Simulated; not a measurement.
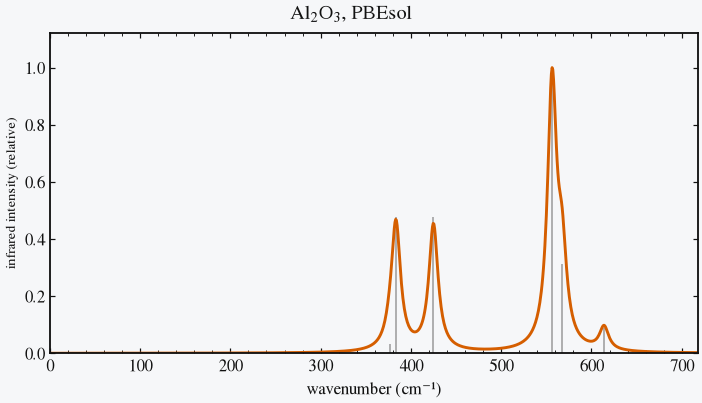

The picture above shows the infrared spectrum of the zone-centre phonons for Al₂O₃, space group R-3c (No. 167). Lines are broadened by Lorentzians of 12 cm⁻¹ full width; the spectrum is scaled to its strongest line. These are zero-field (TO) frequencies; inactive modes don't show.

Structure:
```xyz
10
Lattice="2.3869 1.3781 4.3383 -2.3869 1.3781 4.3383 0.0000 -2.7562 4.3383" Properties=species:S:1:pos:R:3 pbc="T T T"
Al    0.0000    0.0000    1.9252
Al    0.0000    0.0000    4.5822
Al    0.0000    0.0000    8.4326
Al    0.0000    0.0000   11.0897
O     0.9268    1.3781    7.5920
O    -0.7301    1.4917    5.4228
O     0.7301   -1.4917    7.5920
O    -1.6569    0.1136    7.5920
O     1.6569   -0.1136    5.4228
O    -0.9268   -1.3781    5.4228
```

Computed with an electronic-structure code: perturbation theory at the zone centre of a relaxed insulator, optical modes (intensities summed over a level), dielectric tensors and Born charges, a negative frequency is imaginary, spin-unpolarised plane waves. Level: PBEsol.

- periodic directions: 3
- potentials: PAW
- wave cutoff: 420 eV
- k mesh: 6×6×6

Which are the strongest infrared lines?

The strongest infrared line is at 556.4 cm⁻¹, followed by 383.4 (48 % of it), 425.0 (48 % of it) and 567.4 (31 % of it).

Run time: the PBEsol phonon run behind this took 81 s of wall time on 4 threads of Arm Neoverse V2, with a peak memory of 1.5 GiB. The command was `dft run input.yaml --threads 4 --pin off --max-ram 6451MiB --backend cpu --events-out ev --progress --plain --runs-dir out`. The host was shared, so the time is rough. The program was a development build.
